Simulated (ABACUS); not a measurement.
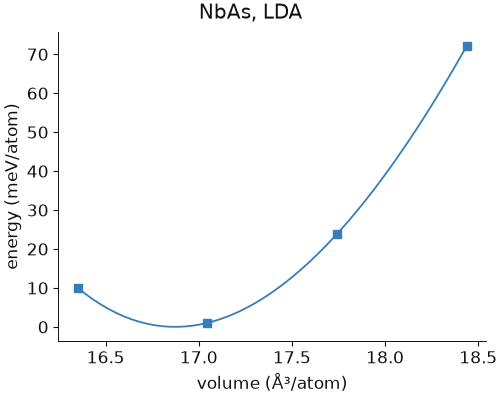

The picture above shows the energy against volume for NbAs, space group I4_1md (No. 109).

Starting cell:
```yaml
crystal:
  lattice:
    - [-1.72585, 1.72585, 5.84000]
    - [1.72585, -1.72585, 5.84000]
    - [1.72585, 1.72585, -5.84000]
  atoms:
    - { symbol: Nb, position: [0.50000, 0.00000, 0.50000] }
    - { symbol: Nb, position: [0.75000, 0.75000, 0.00000] }
    - { symbol: As, position: [0.91600, 0.41600, 0.50000] }
    - { symbol: As, position: [0.16600, 0.16600, 0.00000] }
```

Method: DFT in plane waves or numerical atomic orbitals with pseudopotentials, no spin polarisation; energies at scaled volumes of the given cell, shape and fractions fixed, counted from the fit's minimum, third-order Birch-Murnaghan fit (ABACUS 3.10.1). Level: LDA.

k mesh 9×9×9; occupations Fermi–Dirac; smearing width 0.05 eV; potentials PseudoDojo NC SR 0.4.1 LDA standard; wave cutoff 1116 eV; density cutoff 4463 eV; program settings basis pw.

From this curve and the settings, what does the calculation give for the pressure at the same points?

The pressure falls from 6.19 GPa at volume 16.35 Å³/atom to −13.72 GPa at 18.44 Å³/atom, and changes sign near 16.88 Å³/atom.

```csv
volume (Å³/atom),pressure (GPa)
16.35,6.19
17.05,-1.98
17.74,-8.51
18.44,-13.72
```

Note: shape and atomic fractions are frozen while scaling, which makes layered, chain and framework solids too stiff.

Run times: 5 timed runs behind this (LDA equation of state; inputs of 4 atoms) needed 2.5 to 11 min of wall time each (median 2.8 min), on 4 MPI ranks of Intel Xeon Platinum 8488C (Sapphire Rapids). Launch command: `OMP_NUM_THREADS=1 mpirun -np 4 abacus > log`. The hosts were shared, so the times are rough.
